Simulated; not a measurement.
# A wrong correction and its price: O_i in Al₂O₃

An O interstitial, placed in a void with 5 neighbours (O_i) in Al₂O₃ (R3̄c), in a supercell of 80 atoms. The energies are PBEsol results of an electronic-structure code. The same total energies are turned into formation energies twice: with the image charges screened by the host's static dielectric constant, and with the electronic dielectric constant.

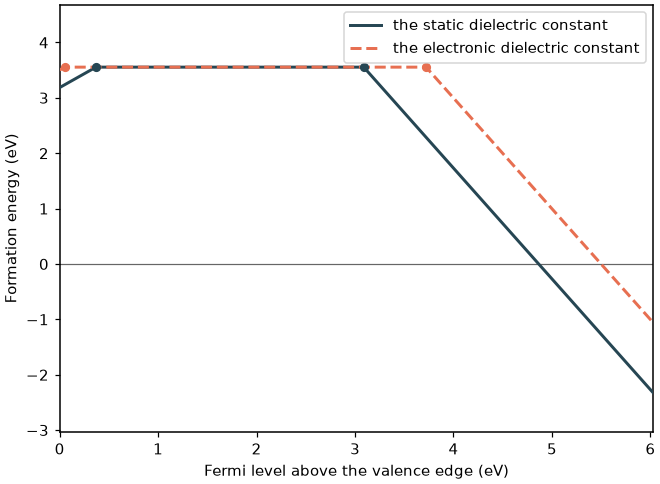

| charge state | static dielectric constant (eV) | the electronic dielectric constant (eV) | difference (eV) |
| --- | --- | --- | --- |
| +1 | 3.19 | 3.50 | 0.32 |
| 0 | 3.55 | 3.55 | 0.00 |
| −1 | 7.57 | 7.89 | 0.32 |
| −2 | 9.73 | 11.00 | 1.27 |

The ions were relaxed, so their share of the screening is missing; the state −2 shifts up by 1.27 eV, while the neutral one stays. ε(+1/0) moves from 0.37 to 0.05 eV above the valence edge. Energies are for the Fermi level at the valence edge, with pure elements as references.

Values given without a source come from calculations.

Measured cost of this study's runs, whether or not they are used above, all on 8 threads of Arm Neoverse V2, shared host:

| run | level | formula | atoms | charge | k-mesh | cutoff | runs | wall time |
| --- | --- | --- | --- | --- | --- | --- | --- | --- |
| relaxation of atoms | PBEsol | Al32O49 | 81 | -2 to 0 | 1×1×1 | 420 eV | 2 | 56 to 73 s each |
| relaxation of atoms | PBEsol, spin-polarised | Al32O49 | 81 | -2 to +1 | 1×1×1 | 420 eV | 4 | 60 s to 3 min each |
| relaxation of atoms and bands | PBEsol | Al2O3 | 10 | 0 | 2×2×2 | 420 eV | 1 | 1.9 s |
| SCF, from a saved state | PBEsol | Al32O49 | 81 | -2 to 0 | 2×2×2 | 420 eV | 6 | 28 to 73 s each |
| SCF and fields at the nuclei, from a saved state | PBEsol, spin-polarised | Al32O49 | 81 | -2 to +1 | 2×2×2 | 420 eV | 4 | 82 s to 2.2 min each |
| SCF and bands | PBEsol | Al2O3 | 10 | 0 | 4×4×4 | 420 eV | 1 | 5.4 s |
| place-levels (post-processing) | PBEsol | Al32O49 | 81 | 0 | – | – | 1 | 1.4 s |
| place-levels (post-processing) (altered settings) | PBEsol | Al32O49 | 81 | 0 | – | – | 1 | 0.94 s |

Each time is that of one step. Some steps read the files of earlier runs, which need not all be listed here.
